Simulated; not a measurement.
# Vibrational spectrum of crystalline AgCl

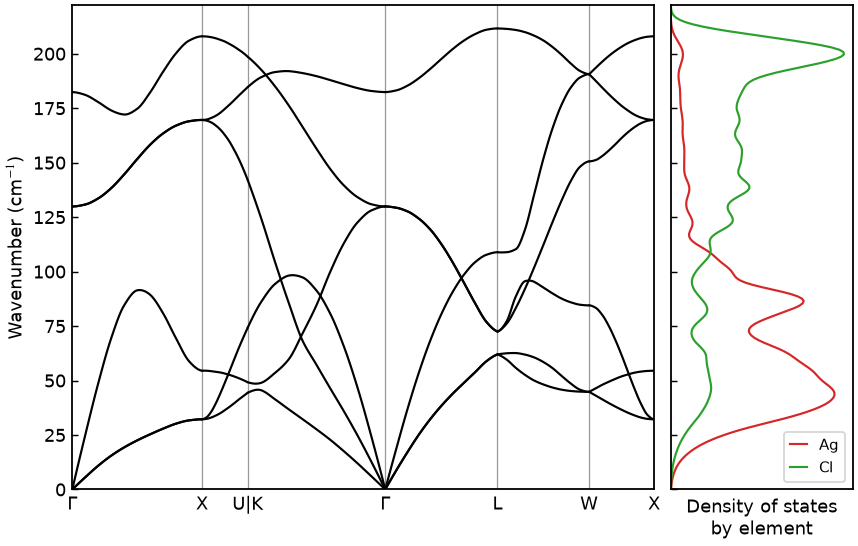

Chlorargyrite (AgCl), cubic, space group Fm3̄m (No. 225); a = 5.354 Å. The phonons were computed with LDA from force constants that density-functional perturbation theory gave on 4 × 4 × 4 wavevectors (a plane-wave cutoff of 420 eV and 8 × 8 × 8 k-points), at the computed lattice constants. The density of states is smoothed a little.

With two atoms in the primitive cell there are six branches, three of them acoustic. On the lines shown the spectrum ends at 212 cm⁻¹, at L. In the lowest 30 % of the frequency range Ag has 80 % of the density of states, in the highest quarter Cl has 91 %. Half of the modes lie below 94.0 cm⁻¹. The zero-point energy comes to 20.1 meV per atom. Close to Γ the long-range electric field of the longitudinal optical vibrations matters: towards X the highest mode starts at 182 cm⁻¹, while without that field no zone-centre mode would lie above 130 cm⁻¹.

```
point               frequencies (cm⁻¹)
    Γ          0.0 (3×), 130 (2×), 182
    X   32.2 (2×), 54.5, 170 (2×), 208
 U, K  44.4, 49.2, 74.3, 142, 185, 199
    L   62.0 (2×), 72.5 (2×), 109, 212
    W   44.8 (2×), 84.5, 151, 191 (2×)
```

The run (DFPT phonons, LDA, AgCl, 2 atoms, k-mesh 8×8×8, cutoff 420 eV, q-mesh 4×4×4) took 61 s on 4 threads of Intel Xeon Platinum 8488C (Sapphire Rapids), shared host.
